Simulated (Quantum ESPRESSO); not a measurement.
# NaI (Fm-3m): functionals and potentials for phonons, part 2 of 6

How much do the vibrations of NaI (Fm-3m) move from one level of theory to another?

Quantum ESPRESSO 7.5; DFT LDA, scalar-relativistic, plane waves, PseudoDojo norm-conserving pseudopotentials.

So far. Step 2 (A first look): A gap of 3.3 eV opens on this mesh, so the crystal is taken as an insulator; the start stands at -1.6 GPa. Step 4 (Ground state): The cell stands at -0.0030 GPa, close enough for phonons.

## Step 5: Zone-centre response

At q = 0 one unit cell holds all displacements; symmetry groups them into irreducible representations that are solved one by one. The response to a field gives ε∞ and the Born charges, which polar modes need.

ph.in reads:

```
phonons
 &inputph
    prefix='x',
    outdir='./tmp',
    fildyn='g.dyn',
    tr2_ph=1.0d-18,
    epsil=.true.,
 /
0.000000000000 0.000000000000 0.000000000000
```

Command:

```sh
$ OMP_NUM_THREADS=1 mpirun -n 4 ph.x -nk 4 -in ph.in > ph.out
```

What it wrote:

```text
[banners, grids, parts of the stress and lines that vanish by symmetry left out]
[banner, memory and clock lines left out]
Program PHONON v.7.5

     ./tmp/x.save/

     IMPORTANT: XC functional enforced from input :
     Exchange-correlation= PW
                           (   1   4   0   0   0   0   0)
     Any further DFT definition will be discarded
     Please, verify this is what you really want

     G-vector sticks info

     Reading collected, re-writing distributed wavefunctions in ./tmp/

     Number and degeneracy of irreps per q-point
       N         xq(1)         xq(2)         xq(3)   N irreps
       1   0.000000000   0.000000000   0.000000000       2
        3   3

     Calculation of q =    0.0000000   0.0000000   0.0000000

     phonons

     bravais-lattice index     =            0
     lattice parameter (alat)  =       8.3685  a.u.
     unit-cell volume          =     414.4066 (a.u.)^3
     number of atoms/cell      =            2
     number of atomic types    =            2
     kinetic-energy cut-off    =      88.0000  Ry
     charge density cut-off    =     352.0000  Ry
     convergence threshold     =      1.0E-18
     beta                      =       0.7000
     number of iterations used =            4
     Exchange-correlation= PW
                           (   1   4   0   0   0   0   0)

     celldm(1)=    8.36849  celldm(2)=    0.00000  celldm(3)=    0.00000
     celldm(4)=    0.00000  celldm(5)=    0.00000  celldm(6)=    0.00000

     crystal axes: (cart. coord. in units of alat)
               a(1) = ( -0.7071  0.0000  0.7071 )
               a(2) = (  0.0000  0.7071  0.7071 )
               a(3) = ( -0.7071  0.7071  0.0000 )

     reciprocal axes: (cart. coord. in units 2 pi/alat)
               b(1) = ( -0.7071 -0.7071  0.7071 )
               b(2) = (  0.7071  0.7071  0.7071 )
               b(3) = ( -0.7071  0.7071 -0.7071 )

     Atoms inside the unit cell:

     Cartesian axes

     site n.  atom      mass           positions (alat units)
        1  Na     22.9898   tau(    1) = (    0.00000    0.00000    0.00000  )
        2  I     126.9045   tau(    2) = (   -0.70711    0.70711    0.70711  )

     Computing dynamical matrix for
                    q = (   0.0000000   0.0000000   0.0000000 )

     49 Sym.Ops. (with q -> -q+G )

     G cutoff =  624.4208  (  45911 G-vectors)     FFT grid: ( 50, 50, 50)
     number of k points=    29
                       cart. coord. in units 2pi/alat
        k(    1) = (   0.0000000   0.0000000   0.0000000), wk =   0.0039062
        k(    2) = (  -0.0883883   0.0883883  -0.0883883), wk =   0.0312500
        k(    3) = (  -0.1767767   0.1767767  -0.1767767), wk =   0.0312500
        [... further k-points left out ...]

     PseudoPot. # 1 for Na read from file:
     ./pseudo/Na.upf
     Pseudo is Norm-conserving, Zval =  9.0
     Using radial grid of 1968 points,  4 beta functions with:
                l(1) =   0
                l(2) =   0
                l(3) =   1
                l(4) =   1

     PseudoPot. # 2 for I  read from file:
     ./pseudo/I.upf
     Pseudo is Norm-conserving + core correction, Zval =  7.0
     Using radial grid of 1182 points,  6 beta functions with:
                l(1) =   0
                l(2) =   0
                l(3) =   1
                l(4) =   1
                l(5) =   2
                l(6) =   2

     Mode symmetry, O_h (m-3m)  point group:

     Electric field:
     Dielectric constant
     Born effective charges as d Force / d E

     Atomic displacements:
     There are    2 irreducible representations

     Representation     1      3 modes -  To be done

     Representation     2      3 modes -  To be done

     Alpha used in Ewald sum =   2.8000

     Electric Fields Calculation

      iter #   1   av.it.:   6.8
      thresh= 1.000E-02 alpha_mix =  0.700 |ddv_scf|^2 =  1.530E-07

      iter #   2   av.it.:  12.3
      thresh= 3.912E-05 alpha_mix =  0.700 |ddv_scf|^2 =  1.519E-08

      iter #   3   av.it.:  12.2
      thresh= 1.233E-05 alpha_mix =  0.700 |ddv_scf|^2 =  5.282E-11

      iter #   4   av.it.:  12.4
      thresh= 7.268E-07 alpha_mix =  0.700 |ddv_scf|^2 =  3.569E-13

      iter #   5   av.it.:  12.8
      thresh= 5.974E-08 alpha_mix =  0.700 |ddv_scf|^2 =  1.585E-15

      iter #   6   av.it.:  12.8
      thresh= 3.981E-09 alpha_mix =  0.700 |ddv_scf|^2 =  1.293E-17

      iter #   7   av.it.:  13.5
      thresh= 3.596E-10 alpha_mix =  0.700 |ddv_scf|^2 =  7.664E-20

     End of electric fields calculation

          Dielectric constant in cartesian axis

          (       3.642225884       0.000000000       0.000000000 )
          (       0.000000000       3.642225884      -0.000000000 )
          (       0.000000000      -0.000000000       3.642225884 )

          Effective charges (d Force / dE) in cartesian axis without acoustic sum rule applied (asr)

           atom    1  Na    Mean Z*:        1.16738
      Ex  (        1.16738       -0.00000        0.00000 )
      Ey  (       -0.00000        1.16738       -0.00000 )
      Ez  (        0.00000       -0.00000        1.16738 )
           atom    2  I     Mean Z*:       -1.16939
      Ex  (       -1.16939       -0.00000        0.00000 )
      Ey  (       -0.00000       -1.16939       -0.00000 )
      Ez  (        0.00000       -0.00000       -1.16939 )

          Effective charges Sum: Mean:       -0.00201
             -0.00201       -0.00000        0.00000
             -0.00000       -0.00201       -0.00000
              0.00000       -0.00000       -0.00201

          Effective charges (d Force / dE) in cartesian axis with asr applied:
           atom    1  Na    Mean Z*:        1.16838
      E*x (        1.16838       -0.00000       -0.00000 )
      E*y (       -0.00000        1.16838        0.00000 )
      E*z (       -0.00000        0.00000        1.16838 )
           atom    2  I     Mean Z*:       -1.16838
      E*x (       -1.16838        0.00000        0.00000 )
      E*y (        0.00000       -1.16838       -0.00000 )
      E*z (        0.00000       -0.00000       -1.16838 )

     Representation #   1 modes #   1   2   3

     Self-consistent Calculation

      iter #   1   av.it.:   5.9
      thresh= 1.000E-02 alpha_mix =  0.700 |ddv_scf|^2 =  3.845E-08

      iter #   2   av.it.:  12.9
      thresh= 1.961E-05 alpha_mix =  0.700 |ddv_scf|^2 =  3.058E-09

      iter #   3   av.it.:  12.7
      thresh= 5.530E-06 alpha_mix =  0.700 |ddv_scf|^2 =  3.068E-11

      iter #   4   av.it.:  12.7
      thresh= 5.539E-07 alpha_mix =  0.700 |ddv_scf|^2 =  4.383E-14

      iter #   5   av.it.:  13.6
      thresh= 2.094E-08 alpha_mix =  0.700 |ddv_scf|^2 =  1.312E-15

      iter #   6   av.it.:  13.1
      thresh= 3.623E-09 alpha_mix =  0.700 |ddv_scf|^2 =  8.783E-18

      iter #   7   av.it.:  13.6
      thresh= 2.964E-10 alpha_mix =  0.700 |ddv_scf|^2 =  4.943E-20

     End of self-consistent calculation

     Convergence has been achieved

     Representation #   2 modes #   4   5   6

     Self-consistent Calculation

      iter #   1   av.it.:   8.0
      thresh= 1.000E-02 alpha_mix =  0.700 |ddv_scf|^2 =  6.004E-07

      iter #   2   av.it.:  13.6
      thresh= 7.749E-05 alpha_mix =  0.700 |ddv_scf|^2 =  7.506E-09

      iter #   3   av.it.:  13.2
      thresh= 8.664E-06 alpha_mix =  0.700 |ddv_scf|^2 =  5.660E-10

      iter #   4   av.it.:  12.8
      thresh= 2.379E-06 alpha_mix =  0.700 |ddv_scf|^2 =  2.442E-12

      iter #   5   av.it.:  13.6
      thresh= 1.563E-07 alpha_mix =  0.700 |ddv_scf|^2 =  2.167E-14

      iter #   6   av.it.:  13.2
      thresh= 1.472E-08 alpha_mix =  0.700 |ddv_scf|^2 =  7.181E-17

      iter #   7   av.it.:  13.5
      thresh= 8.474E-10 alpha_mix =  0.700 |ddv_scf|^2 =  3.482E-18

      iter #   8   av.it.:  13.7
      thresh= 1.866E-10 alpha_mix =  0.700 |ddv_scf|^2 =  8.642E-21

     End of self-consistent calculation

     Convergence has been achieved

     Number of q in the star =    1
     List of q in the star:
          1   0.000000000   0.000000000   0.000000000

          Dielectric constant in cartesian axis

          (       3.642225884       0.000000000       0.000000000 )
          (       0.000000000       3.642225884      -0.000000000 )
          (       0.000000000      -0.000000000       3.642225884 )

          Effective charges (d Force / dE) in cartesian axis without acoustic sum rule applied (asr)

           atom    1  Na    Mean Z*:        1.16738
      Ex  (        1.16738       -0.00000        0.00000 )
      Ey  (       -0.00000        1.16738       -0.00000 )
      Ez  (        0.00000       -0.00000        1.16738 )
           atom    2  I     Mean Z*:       -1.16939
      Ex  (       -1.16939       -0.00000        0.00000 )
      Ey  (       -0.00000       -1.16939       -0.00000 )
      Ez  (        0.00000       -0.00000       -1.16939 )

          Effective charges Sum: Mean:       -0.00201
             -0.00201       -0.00000        0.00000
             -0.00000       -0.00201       -0.00000
              0.00000       -0.00000       -0.00201

          Effective charges (d Force / dE) in cartesian axis with asr applied:
           atom    1  Na    Mean Z*:        1.16838
      E*x (        1.16838       -0.00000       -0.00000 )
      E*y (       -0.00000        1.16838        0.00000 )
      E*z (       -0.00000        0.00000        1.16838 )
           atom    2  I     Mean Z*:       -1.16838
      E*x (       -1.16838        0.00000        0.00000 )
      E*y (        0.00000       -1.16838       -0.00000 )
      E*z (        0.00000       -0.00000       -1.16838 )

     Diagonalizing the dynamical matrix

     q = (    0.000000000   0.000000000   0.000000000 )

 **************************************************************************
     freq (    1) =       0.108674 [THz] =       3.624964 [cm-1]
     freq (    2) =       0.108674 [THz] =       3.624964 [cm-1]
     freq (    3) =       0.108674 [THz] =       3.624964 [cm-1]
     freq (    4) =       3.913441 [THz] =     130.538331 [cm-1]
     freq (    5) =       3.913441 [THz] =     130.538331 [cm-1]
     freq (    6) =       3.913441 [THz] =     130.538331 [cm-1]
 **************************************************************************

     Mode symmetry, O_h (m-3m)  point group:

     freq (   1-   3) =          3.6  [cm-1]   --> T_1u G_15  G_4- I
     freq (   4-   6) =        130.5  [cm-1]   --> T_1u G_15  G_4- I
```

Run time: 3.2 min. Hardware: 4 MPI ranks of Arm Neoverse V1, shared host.

This step gave:

```
miss of the charge sum rule                                       : 0.002010 e
largest acoustic frequency at the zone centre before the sum rule : 3.62 cm⁻¹
highest optical zone-centre mode (no LO-TO term)                  : 130.5 cm⁻¹
lowest optical zone-centre mode                                   : 130.5 cm⁻¹
mean high-frequency dielectric constant                           : 3.642
largest Born charge in size (third of the trace)                  : 1.169 e
```

Born charge (rows field, columns displacement), before the sum rule (e), principal values of the symmetric part by kind of site:

| atom | atoms with these values | low | middle | high | mean |
| --- | --- | --- | --- | --- | --- |
| Na1 | 1 | 1.17 | 1.17 | 1.17 | 1.17 |
| I2 | 1 | -1.17 | -1.17 | -1.17 | -1.17 |

In full for Na1:

```
1.17 0.00 0.00
0.00 1.17 0.00
0.00 0.00 1.17
```

High-frequency dielectric tensor:

```
3.64 0.00 0.00
0.00 3.64 0.00
0.00 0.00 3.64
```

The acoustic modes at Γ come out as far as 3.6 cm⁻¹ from zero, where they should vanish, a small numerical error; the Born charges miss their sum rule by 0.0020 e, which is good.

## Step 6: Zone-centre analysis

A rigid shift of the crystal must cost nothing, but grids and finite bases break this; the acoustic sum rule is imposed before the matrix is diagonalised again. With Born charges the intensities follow, and the static dielectric tensor.

dynmat.in reads:

```
 &input
    fildyn='g.dyn',
    asr='simple',
    fileig='dynmat.eig',
    lperm=.true.,
 /
```

Command:

```sh
$ dynmat.x -in dynmat.in > dynmat.out
```

What it wrote:

```text
[banner, memory and clock lines left out]
Program DYNMAT v.7.5

     Reading Dynamical Matrix from file g.dyn
     ...Force constants read
     ...epsilon and Z* read
     A direction for q was not specified:TO-LO splitting will be absent

     Polarizability (A^3 units)
     multiply by 0.531705 for Clausius-Mossotti correction
        12.911899    0.000000    0.000000
         0.000000   12.911899   -0.000000
         0.000000   -0.000000   12.911899

     IR activities are in (D/A)^2/amu units

# mode   [cm-1]    [THz]      IR
    1     -0.00   -0.0000    0.0000
    2     -0.00   -0.0000    0.0000
    3     -0.00   -0.0000    0.0000
    4    130.26    3.9051    1.6181
    5    130.26    3.9051    1.6181
    6    130.26    3.9051    1.6181

Electronic dielectric permittivity tensor (relative, adimensional)
         3.642226    0.000000    0.000000
         0.000000    3.642226   -0.000000
         0.000000   -0.000000    3.642226

 ... with zone-center polar mode contributions
         6.954390    0.000000    0.000000
         0.000000    6.954390    0.000000
         0.000000    0.000000    6.954390
```

The job ended after 0.45 s (1 thread).

This step gave:

```
highest optical zone-centre mode (no LO-TO term) : 130.3 cm⁻¹
lowest optical zone-centre mode                  : 130.3 cm⁻¹
mean static dielectric constant                  : 6.954
```

Unit eigenvectors of the mass-weighted matrix after the sum rule; no LO-TO term. The modes at Γ (shares of kinetic energy by element, %):

| mode | frequency (cm⁻¹) | symmetry | Na % | I % |
| --- | --- | --- | --- | --- |
| 1 | 0.0 | acoustic | 15 | 85 |
| 2 | 0.0 | acoustic | 15 | 85 |
| 3 | 0.0 | acoustic | 15 | 85 |
| 4 | 130.3 | T1u | 85 | 15 |
| 5 | 130.3 | T1u | 85 | 15 |
| 6 | 130.3 | T1u | 85 | 15 |

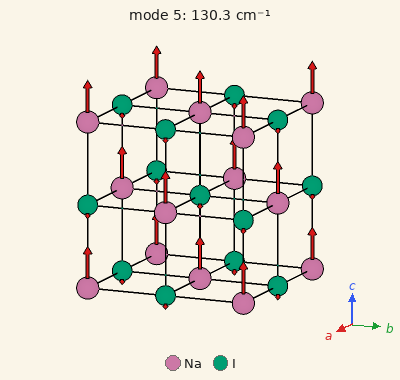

Displacement patterns of mode 5 at Γ; arrows are exaggerated. Some periodic images of atoms are drawn too.

Degenerate modes summed, no LO-TO term. Infrared lines, with heights relative to the strongest:

| position (cm⁻¹) | lines merged | label | IR intensity, relative |
| --- | --- | --- | --- |
| 130 | 3 | T1u | 100 |

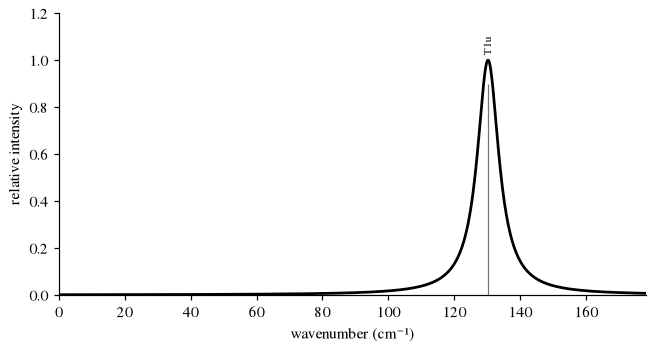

The infrared spectrum, broadened with Lorentzians of width 8 cm⁻¹; bars mark the lines.

Static dielectric tensor (ions relaxed, fixed cell):

```
6.95 0.00 0.00
0.00 6.95 0.00
0.00 0.00 6.95
```

The rule moves no optical mode by more than 0.3 cm⁻¹.

## Step 7: The LO-TO splitting (1 0 0)

A longitudinal polar mode sets up a macroscopic field that stiffens it; the term hangs on the direction from which q goes to zero.

dynmat.in reads:

```
 &input
    fildyn='g.dyn',
    asr='simple',
    fileig='dynmat.eig',
    q(1)=1.0,
    q(2)=0.0,
    q(3)=0.0,
 /
```

Command:

```sh
$ dynmat.x -in dynmat.in > dynmat.out
```

What it wrote:

```text
[banner, memory and clock lines left out]
Program DYNMAT v.7.5

     Reading Dynamical Matrix from file g.dyn
     ...Force constants read
     ...epsilon and Z* read

     Polarizability (A^3 units)
     multiply by 0.531705 for Clausius-Mossotti correction
        12.911899    0.000000    0.000000
         0.000000   12.911899   -0.000000
         0.000000   -0.000000   12.911899

     IR activities are in (D/A)^2/amu units

# mode   [cm-1]    [THz]      IR
    1     -0.00   -0.0000    0.0000
    2     -0.00   -0.0000    0.0000
    3     -0.00   -0.0000    0.0000
    4    130.26    3.9051    1.6181
    5    130.26    3.9051    1.6181
    6    179.99    5.3961    1.6181
```

Wall time 0.45 s (1 thread).

This step gave:

```
highest mode moved by the LO-TO term : 180.0 cm⁻¹
```

Zone-centre frequencies as printed; negative means imaginary. Modes:

| mode | frequency (cm⁻¹) |
| --- | --- |
| 1 | 0 |
| 2 | 0 |
| 3 | 0 |
| 4 | 130.3 |
| 5 | 130.3 |
| 6 | 180 |

The field moves one mode, from 130 to 180 cm⁻¹; the others stay.

## Step 8: Relaxing the cell and atoms, PBE+D3(BJ), GBRV ultrasoft

Each level has its own equilibrium cell, and frequencies belong to that cell.

The potential files change with the level, under the same file names as before.

This step: DFT PBE+D3(BJ), scalar-relativistic, plane waves, GBRV ultrasoft pseudopotentials (Quantum ESPRESSO 7.5).

relax.in reads:

```
 &control
    calculation='vc-relax',
    prefix='x',
    outdir='./tmp',
    pseudo_dir='./pseudo',
    tprnfor=.true.,
    tstress=.true.,
    forc_conv_thr=2.0d-05,
    etot_conv_thr=1.0d-07,
    nstep=40,
 /
 &system
    ibrav=0,
    nat=2,
    ntyp=2,
    ecutwfc=54,
    ecutrho=324.0,
    occupations='fixed',
    nbnd=10,
    vdw_corr='grimme-d3',
    dftd3_version=4,
    dftd3_threebody=.false.,
 /
 &electrons
    conv_thr=1.0d-11,
    mixing_beta=0.7,
    electron_maxstep=100,
 /
 &ions
 /
 &cell
    press_conv_thr=0.2,
 /
ATOMIC_SPECIES
 Na     22.9898  Na.upf
 I     126.9045  I.upf
CELL_PARAMETERS angstrom
    -3.131362480    0.000000000    3.131362480
     0.000000000    3.131362480    3.131362480
    -3.131362480    3.131362480    0.000000000
ATOMIC_POSITIONS crystal
 Na     0.000000000   0.000000000   0.000000000
 I      0.500000000   0.500000000   0.500000000
K_POINTS automatic
 8 8 8 0 0 0
```

Command:

```sh
$ OMP_NUM_THREADS=1 mpirun -n 4 pw.x -nk 4 -in relax.in > relax.out
```

What it wrote:

```text
[banners, grids, parts of the stress and lines that vanish by symmetry left out]
[banner, memory and clock lines left out]
Program PWSCF v.7.5

[...]
kinetic-energy cutoff     =      54.0000  Ry
     charge density cutoff     =     324.0000  Ry
     scf convergence threshold =      1.0E-11
[...]
energy convergence thresh.=      1.0E-07
     force convergence thresh. =      2.0E-05
     press convergence thresh. =      2.0E-01
     Exchange-correlation= SLA  PW   PBE  PBE
                           (   1   4   3   4   0   0   0)
[...]
48 Sym. Ops., with inversion, found
[...]
number of k points=    29
[...]
End of self-consistent calculation
[...]
highest occupied, lowest unoccupied level (ev):     2.5684    6.4952
!    total energy              =    -161.22164375 Ry
[...]
convergence has been achieved in   9 iterations
[...]
press convergence thresh. =      2.0E-01
     Exchange-correlation= SLA  PW   PBE  PBE
                           (   1   4   3   4   0   0   0)
[...]
48 Sym. Ops., with inversion, found
[...]
number of k points=    29
[...]
c_bands:  1 eigenvalues not converged
     c_bands:  1 eigenvalues not converged
     c_bands:  1 eigenvalues not converged
     c_bands:  1 eigenvalues not converged
[...]
End of self-consistent calculation
[...]
highest occupied, lowest unoccupied level (ev):     2.1460    5.9253
!    total energy              =    -161.22235473 Ry
[...]
convergence has been achieved in  11 iterations
[...]
atom    1 type  1   force =     0.00000000   -0.00000000   -0.00000000
     atom    2 type  2   force =     0.00000000    0.00000000    0.00000000
     Total force =     0.000000     Total SCF correction =     0.000000
[...]
total   stress  (Ry/bohr**3)                   (kbar)     P=        0.04
[...]
XML data file, charge density, pseudopotentials, collected wavefunctions
```

Elapsed: 41 s, on 4 MPI ranks.

Step by step:

| step | energy less that of the first step (eV) | largest force (eV/Å) | pressure (GPa) | volume (Å³) |
| --- | --- | --- | --- | --- |
| 1 | 0.0000 | 0.0000 | 1.04 | 61.41 |
| 2 | -0.0020 | 0.0000 | 0.91 | 61.73 |
| 3 | -0.0039 | 0.0000 | 0.78 | 62.09 |
| 4 | -0.0062 | 0.0000 | 0.59 | 62.64 |
| 5 | -0.0085 | 0.0000 | 0.32 | 63.45 |
| 6 | -0.0095 | 0.0000 | 0.02 | 64.42 |
| 7 | -0.0095 | 0.0000 | 0.00 | 64.47 |
| 8 | -0.0095 | 0.0000 | 0.00 | 64.47 |
| 9 | -0.0097 | 0.0000 | 0.00 | 64.47 |

| conventional cell, symmetrised | before | after | change |
| --- | --- | --- | --- |
| a (Å) | 6.263 | 6.365 | +1.6 % |
| b (Å) | 6.263 | 6.365 | +1.6 % |
| c (Å) | 6.263 | 6.365 | +1.6 % |
| volume (Å³/atom) | 30.70 | 32.24 | +5.0 % |

The relaxed structure:

```
Na I
1.0
    -3.18261    0.00000    3.18261
     0.00000    3.18261    3.18261
    -3.18261    3.18261    0.00000
Na I
1 1
Direct
  0.00000 0.00000 0.00000
  0.50000 0.50000 0.50000
```

This step gave:

```yaml
volume_per_atom: 32.24 Å³
pressure: 0.004 GPa
gap_on_the_k_mesh: 3.779 eV
```

The volume changes by +5.0 % from the cell with which this run began.

[end of part 2 of 6]

[Host names and launcher messages were left out of these logs when they were recorded.]

[Logs are printed without paths, hosts, clocks, repeated set-up lines and the standing remarks that a program may print on its own settings, such as how far it seeks lower states.]

[Hosts, paths, dates, database ids (printed as entryN), source tags and the programs' standing remarks are cut or masked in the printed files.]
